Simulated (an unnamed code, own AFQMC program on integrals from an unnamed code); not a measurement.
# BN (singlet): AFQMC on the coupled-cluster ladder at distance B1–N2 = 1.562 Å, 6-31G, part 2 of 3

unnamed code, Gaussian basis, and an in-house AFQMC program on its integrals; all values are calculated; 6-31G, frozen cores.

## 11. CCSDT(Q) on RHF

File in.yaml:

```yaml
crystal:
  periodic: [false, false, false]
  atoms:
    - {symbol: B, position_ang: [0.000000, 0.000000, 0.000000]}
    - {symbol: N, position_ang: [0.000000, 0.000000, 1.562000]}
basis:
  gaussian: {orbitals: 6-31G}
magnetization: {spin_polarized: false}
correlation: {method: ccsdt_q, electrons: outside_noble_gas}
```

The run is started by

```bash
$ dft run in.yaml --threads 1 --pin off --events-out ev --progress --plain --max-ram 24576MiB --backend cuda --devices 0, --max-vram 18GiB
```

The log of the run (excerpt; [...] marks lines left out):

```text
Functional definition: HF
  name "HF"
  cite "Fock, Z. Phys. 61, 126 (1930) doi:10.1007/BF01340294"
  parent pbe
[...]
405 factors; integrals over basis functions are off by at most 7.2e-8 eV
[...]
mean field -2145.49286765 eV, -78.8454086188 hartree, gradient 7.1e-7 eV, S^2 0.000000; 12 other end points of the search recorded, 0 dependent functions left out; unrestricted orbitals would lower it
[...]
reference -2144.20559361 eV, -78.7981021702 hartree; 4, 4 occupied and 12, 12 virtual orbitals, 405 factors
second order -6.06961519 eV of doubles, -0.00000000 eV of singles
cycle   1  -5.15200352 eV  change    9.2e-1 eV  update   2.8e-1
[...]
cycle  22  -7.32883063 eV  change    2.9e-8 eV  update   7.2e-7
perturbative correction -0.12022153 eV, -0.0044180596 hartree
Total energy: -2151.65464576 eV, -79.0718497879 hartree
```

Run time: 4.2 s. Hardware: 1 × NVIDIA H100 80GB HBM3 with 1 thread of AMD EPYC 7R13 (Zen 3), shared host; peak host memory 1.5 GiB.

From the report: correlation -7.4491 eV; T1 0.098; largest double amplitude 0.31.

## 12. CCSDTQ on RHF

in.yaml, as its differences from that of step 11:

```diff
@@ -8,2 +8,2 @@
 magnetization: {spin_polarized: false}
-correlation: {method: ccsdt_q, electrons: outside_noble_gas}
+correlation: {method: ccsdtq, electrons: outside_noble_gas}
```

The command is unchanged.

The log of the run (excerpt; [...] marks lines left out):

```text
Functional definition: HF
  name "HF"
  cite "Fock, Z. Phys. 61, 126 (1930) doi:10.1007/BF01340294"
  parent pbe
[...]
405 factors; integrals over basis functions are off by at most 7.2e-8 eV
[...]
mean field -2145.49286765 eV, -78.8454086188 hartree, gradient 7.1e-7 eV, S^2 0.000000; 12 other end points of the search recorded, 0 dependent functions left out; unrestricted orbitals would lower it
[...]
2 core orbitals not correlated: weight in the atoms' cores, before any rotation towards them, 1.000 or more for the frozen orbitals, at most 0.000 for the correlated occupied ones
reference -2144.20559361 eV, -78.7981021702 hartree; 4, 4 occupied and 12, 12 virtual orbitals, 405 factors
second order -6.06961519 eV of doubles, -0.00000000 eV of singles
cycle   1  -5.15200215 eV  change    9.2e-1 eV  update   2.8e-1
[...]
cycle  25  -7.35399673 eV  change   -3.5e-7 eV  update   5.2e-7
Total energy: -2151.55959033 eV, -79.0683565653 hartree
```

Run time: 4.8 s. Hardware: 1 × NVIDIA H100 80GB HBM3 with 1 thread of AMD EPYC 7R13 (Zen 3), shared host; peak host memory 1.5 GiB.

From the report: correlation -7.3540 eV; T1 0.096; largest double amplitude 0.31.

## 13. Phaseless AFQMC, CISD trial on RHF

It reads the integrals that the CCSD(T) run on this determinant wrote.

The run is started by

```bash
$ afqmc ham --method phaseless --trial cisd --walkers 4000 --populations 20 --least-time 60 --time-step 0.005 --steps-per-block 50 --equilibration-blocks 28 --max-blocks 4000 --target-error 0.00017 --factor-cut 1e-05 --seed 2729 --release-times 0.24,0.51,0.99,1.62,2.4 --release-step 0.03 --release-every 3 --taylor-order 6
```

The log of the run:

```text
orbitals 16  electrons 4 4  factors 94 of 258
reference energy -78.79809983 Eh
CCSD correlation -0.24678672 Eh in 16 cycles, weight of the determinant in the CISD state 0.6743
energy of the start -79.044906 Eh
 block  time / (1/Eh)  mean weight  energy / Eh
     1     0.250  0.9997  -79.042751
     2     0.500  1.0002  -79.045341
     3     0.750  1.0000  -79.048372
     4     1.000  1.0001  -79.053495
     5     1.250  0.9997  -79.055769
     6     1.500  0.9999  -79.058047
     7     1.750  0.9999  -79.057729
     8     2.000  0.9999  -79.061063
     9     2.250  0.9998  -79.060825
    10     2.500  1.0000  -79.058622
    15     3.750  1.0000  -79.062165
    29     7.250  1.0002  -79.058136
    43    10.750  1.0000  -79.057906
    57    14.250  1.0000  -79.063968
    71    17.750  0.9994  -79.055880
    85    21.250  1.0000  -79.056930
    99    24.750  0.9999  -79.060051
   113    28.250  1.0001  -79.059535
   127    31.750  0.9999  -79.062924
   141    35.250  0.9998  -79.056299
   155    38.750  0.9996  -79.061214
   169    42.250  1.0002  -79.059595
   183    45.750  0.9997  -79.058345
   197    49.250  1.0000  -79.061708
   211    52.750  1.0001  -79.059466
   225    56.250  1.0005  -79.059911
   239    59.750  0.9998  -79.060132
   253    63.250  1.0000  -79.061714
   267    66.750  1.0002  -79.057518
   281    70.250  1.0002  -79.059815
   295    73.750  1.0002  -79.059022
   309    77.250  1.0000  -79.062532
   323    80.750  1.0001  -79.058729
   337    84.250  1.0001  -79.059109
   351    87.750  1.0003  -79.060874
   365    91.250  1.0005  -79.060497
   379    94.750  0.9997  -79.055220
   393    98.250  1.0004  -79.060745
   407   101.750  0.9999  -79.056069
   421   105.250  1.0001  -79.061058
   435   108.750  0.9999  -79.059775
   449   112.250  0.9998  -79.055932
   463   115.750  1.0000  -79.059283
   477   119.250  1.0002  -79.061651
   491   122.750  1.0000  -79.060702
   505   126.250  0.9999  -79.059602
   519   129.750  1.0002  -79.063931
   533   133.250  0.9999  -79.063210
   547   136.750  1.0000  -79.060101
   561   140.250  1.0000  -79.061924
   575   143.750  0.9997  -79.059359
error from the spread of 20 populations
released: time / (1/Eh)  energy / Eh  error  mean overlap
  0.24  -79.061305  0.000146  1.0001
  0.51  -79.062565  0.000142  1.0013
  0.99  -79.064208  0.000179  1.0016
  1.62  -79.065612  0.000226  1.0022
  2.40  -79.066509  0.000302  1.0077
energy -79.059930 +/- 0.000159 Eh
```

Energy -2151.3303 ± 0.0043 eV. Caveats: constraint bias not in the error.

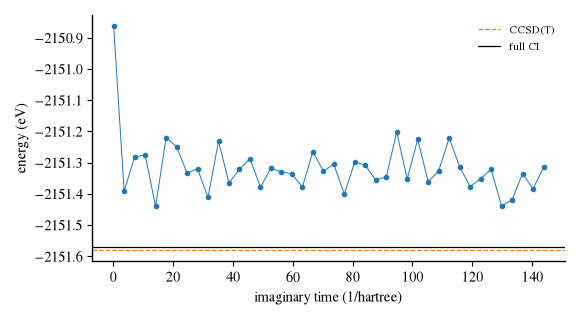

Block energies along the walk.

## 14. Phaseless AFQMC, first-order trial on RHF (settings varied)

It reads the integrals that the CCSD(T) run on this determinant wrote.

The run is started by

```bash
$ afqmc ham --method phaseless --trial mp1 --walkers 160 --populations 1 --least-time 40 --time-step 0.005 --steps-per-block 25 --equilibration-blocks 48 --max-blocks 320 --target-error 0.00068 --factor-cut 1e-05 --seed 5471 --taylor-order 4
```

The log of the run:

```text
orbitals 16  electrons 4 4  factors 94 of 258
reference energy -78.79809983 Eh
CCSD correlation -0.24678672 Eh in 16 cycles, weight of the determinant in the CISD state 0.6743
energy of the start -79.021173 Eh
 block  time / (1/Eh)  mean weight  energy / Eh
     1     0.125  1.0005  -79.015243
     2     0.250  0.9997  -79.011850
     3     0.375  0.9993  -79.011921
     4     0.500  1.0008  -79.011972
     5     0.625  1.0001  -79.012709
     6     0.750  0.9992  -79.016112
     7     0.875  1.0005  -79.020312
     8     1.000  0.9996  -79.027177
     9     1.125  1.0001  -79.030949
    10     1.250  1.0001  -79.031137
    19     2.375  1.0009  -79.038202
    28     3.500  1.0005  -79.043654
    37     4.625  1.0014  -79.080542
    46     5.750  0.9929  -79.042760
    55     6.875  0.9997  -79.066166
    64     8.000  1.0005  -79.029601
    73     9.125  1.0004  -79.096645
    82    10.250  1.0001  -79.055525
    91    11.375  0.9999  -79.057576
   100    12.500  0.9981  -79.034959
   109    13.625  1.0021  -79.074759
   118    14.750  1.0009  -79.054990
   127    15.875  1.0003  -79.066823
   136    17.000  1.0005  -79.087316
   145    18.125  0.9991  -79.056228
   154    19.250  1.0002  -79.089531
   163    20.375  1.0000  -79.066058
   172    21.500  1.0002  -79.034959
   181    22.625  0.9997  -79.041130
   190    23.750  0.9986  -79.050546
   199    24.875  0.9987  -79.082381
   208    26.000  1.0010  -79.060958
   217    27.125  1.0008  -79.082192
   226    28.250  0.9992  -79.051324
   235    29.375  0.9991  -79.053555
   244    30.500  1.0005  -79.039870
   253    31.625  0.9999  -79.053402
   262    32.750  0.9984  -79.047229
   271    33.875  1.0001  -79.031196
   280    35.000  0.9999  -79.047137
   289    36.125  0.9993  -79.067127
   298    37.250  0.9990  -79.057015
   307    38.375  1.0009  -79.050349
   316    39.500  0.9993  -79.048625
   325    40.625  1.0000  -79.064234
   334    41.750  0.9999  -79.056713
   343    42.875  0.9999  -79.030905
   352    44.000  0.9995  -79.039108
   361    45.125  0.9983  -79.045711
blocks merged  error / Eh  count
     1  0.000881  320
     2  0.001069  160
     4  0.001230  80
     8  0.001315  40
    16  0.001308  20
    32  0.001266  10
energy -79.057699 +/- 0.001315 Eh
```

Hardware: 1 × NVIDIA H100 80GB HBM3 with 2 threads of AMD EPYC 7R13 (Zen 3), shared host.

Energy -2151.2696 ± 0.0358 eV. Caveats: constraint bias not in the error; error above the target.

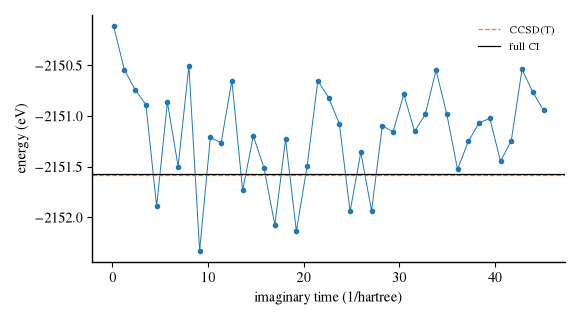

Block energies along the walk.

## 15. Phaseless AFQMC, CISD trial on RHF (settings varied)

It reads the integrals that the CCSD(T) run on this determinant wrote.

The run is started by

```bash
$ afqmc ham --method phaseless --trial cisd --walkers 40 --populations 1 --least-time 40 --time-step 0.0025 --steps-per-block 50 --equilibration-blocks 48 --max-blocks 320 --target-error 0.00068 --factor-cut 1e-05 --seed 5857 --taylor-order 8
```

The log of the run:

```text
orbitals 16  electrons 4 4  factors 94 of 258
reference energy -78.79809983 Eh
CCSD correlation -0.24678672 Eh in 16 cycles, weight of the determinant in the CISD state 0.6743
energy of the start -79.044906 Eh
 block  time / (1/Eh)  mean weight  energy / Eh
     1     0.125  1.0004  -79.042992
     2     0.250  0.9996  -79.042660
     3     0.375  1.0001  -79.044441
     4     0.500  1.0010  -79.043623
     5     0.625  1.0001  -79.047560
     6     0.750  1.0000  -79.045437
     7     0.875  0.9991  -79.043946
     8     1.000  0.9998  -79.045234
     9     1.125  1.0001  -79.044016
    10     1.250  1.0005  -79.045388
    19     2.375  1.0008  -79.071828
    28     3.500  0.9998  -79.053603
    37     4.625  0.9996  -79.051614
    46     5.750  0.9997  -79.071833
    55     6.875  1.0001  -79.068054
    64     8.000  0.9994  -79.069308
    73     9.125  1.0008  -79.070770
    82    10.250  0.9988  -79.072786
    91    11.375  0.9991  -79.049608
   100    12.500  0.9953  -79.111661
   109    13.625  0.9997  -79.034611
   118    14.750  1.0000  -79.068703
   127    15.875  0.9995  -79.058960
   136    17.000  1.0019  -79.079154
   145    18.125  0.9989  -79.060731
   154    19.250  0.9987  -79.096357
   163    20.375  0.9998  -79.040056
   172    21.500  0.9988  -79.058310
   181    22.625  0.9992  -79.057345
   190    23.750  1.0008  -79.035788
   199    24.875  1.0004  -79.069845
   208    26.000  0.9978  -79.078410
   217    27.125  1.0002  -79.048127
   226    28.250  1.0001  -79.038764
   235    29.375  0.9998  -79.030812
   244    30.500  1.0009  -79.089640
   253    31.625  1.0000  -79.067863
   262    32.750  1.0005  -79.057221
   271    33.875  1.0012  -79.042975
   280    35.000  1.0000  -79.129171
   289    36.125  1.0006  -79.063569
   298    37.250  1.0008  -79.029687
   307    38.375  1.0020  -79.025144
   316    39.500  1.0006  -79.100965
   325    40.625  1.0003  -79.039988
   334    41.750  1.0002  -79.021956
   343    42.875  0.9901  -78.999759
   352    44.000  0.9997  -79.065006
   361    45.125  1.0002  -79.047109
blocks merged  error / Eh  count
     1  0.001436  320
     2  0.001822  160
     4  0.002334  80
     8  0.003000  40
    16  0.003840  20
    32  0.004068  10
energy -79.057897 +/- 0.003840 Eh
```

Hardware: 1 × NVIDIA H100 80GB HBM3 with 2 threads of AMD EPYC 7R13 (Zen 3), shared host.

Energy -2151.2750 ± 0.1045 eV. The run doesn't count as converged. Caveats: constraint bias not in the error; error not settled; error above the target.

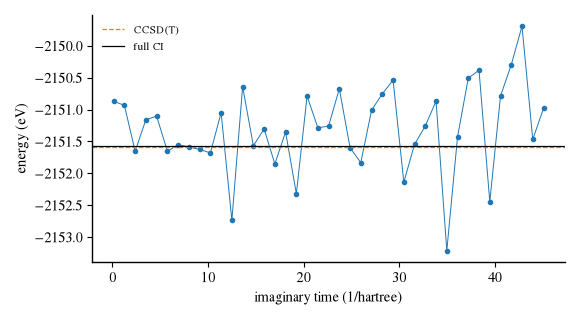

Block energies along the walk.

## 16. UHF

File in.yaml:

```yaml
crystal:
  periodic: [false, false, false]
  atoms:
    - {symbol: B, position_ang: [0.000000, 0.000000, 0.000000]}
    - {symbol: N, position_ang: [0.000000, 0.000000, 1.562000]}
basis:
  gaussian: {orbitals: 6-31G}
magnetization: {spin_polarized: true, initial_magnetization: 0}
hamiltonian: {xc: hf}
output: {orbitals: {seedname: orbitals}}
```

The run is started by

```bash
$ dft run in.yaml --threads 1 --pin off --events-out ev --progress --plain --max-ram 24576MiB --backend cuda --devices 0, --max-vram 18GiB
```

The log of the run (excerpt; [...] marks lines left out):

```text
Functional definition: HF
  name "HF"
  cite "Fock, Z. Phys. 61, 126 (1930) doi:10.1007/BF01340294"
  parent pbe
[...]
258 factors; integrals over basis functions are off by at most 1.2e-4 eV
[...]
mean field -2147.92626479 eV, -78.9348343144 hartree, gradient 1.9e-6 eV, S^2 1.674518; 14 other end points of the search recorded, 0 dependent functions left out
reference -2147.92626479 eV, -78.9348343144 hartree; 6, 6 occupied and 12, 12 virtual orbitals, 258 factors
Total energy: -2147.92626479 eV, -78.9348343144 hartree
```

It took 8 s on 1 × NVIDIA H100 80GB HBM3 with 1 thread of AMD EPYC 7R13 (Zen 3), shared host; peak host memory 1.5 GiB.

From the report: ⟨S²⟩ of the determinant 1.675 (pure singlet: 0.00). The determinant is far from a pure spin state, so its energy mixes those of several spin states (harmless only where they are near-degenerate, as at dissociation).

## 17. CCSD(T) on UHF

in.yaml, as its differences from that of step 16:

```diff
@@ -8,3 +8,2 @@
 magnetization: {spin_polarized: true, initial_magnetization: 0}
-hamiltonian: {xc: hf}
-output: {orbitals: {seedname: orbitals}}
+correlation: {method: ccsd_t, electrons: outside_noble_gas, hamiltonian_folder: ham}
```

Same command.

The log of the run (excerpt; [...] marks lines left out):

```text
Functional definition: HF
  name "HF"
  cite "Fock, Z. Phys. 61, 126 (1930) doi:10.1007/BF01340294"
  parent pbe
[...]
258 factors; integrals over basis functions are off by at most 1.2e-4 eV
[...]
mean field -2147.92626479 eV, -78.9348343144 hartree, gradient 2.0e-6 eV, S^2 1.674518; 24 other end points of the search recorded, 0 dependent functions left out
determinant -2147.92626479 eV, -78.9348343144 hartree, with singles and doubles -2151.44959525 eV, -79.0643143205 hartree
[...]
reference -2147.92626479 eV, -78.9348343144 hartree; 4, 4 occupied and 12, 12 virtual orbitals, 258 factors
second order -2.34739205 eV of doubles, -0.00000000 eV of singles
cycle   1  -3.56713794 eV  change   -8.7e-8 eV  update   3.1e-6
perturbative correction -0.16362156 eV, -0.0060129813 hartree
WARN: the results are in doubt because among natural orbitals full CI differs from the method by +0.249 eV
Total energy: -2151.65702429 eV, -79.0719371972 hartree
In doubt: among natural orbitals full CI differs from the method by +0.249 eV
```

Wall time 12 s (1 × NVIDIA H100 80GB HBM3 with 1 thread of AMD EPYC 7R13 (Zen 3), shared host); peak host memory 1.5 GiB.

From the report: ⟨S²⟩ of the determinant 1.675 (pure singlet: 0.00); correlation -3.7308 eV; T1 0.114; largest double amplitude 0.19. The determinant is far from a pure spin state, so its energy mixes those of several spin states (harmless only where they are near-degenerate, as at dissociation). The program marks this result as in doubt; its last lines say why.

This run also writes the integrals to the folder ham.

(Continued in part 3 of 3.)
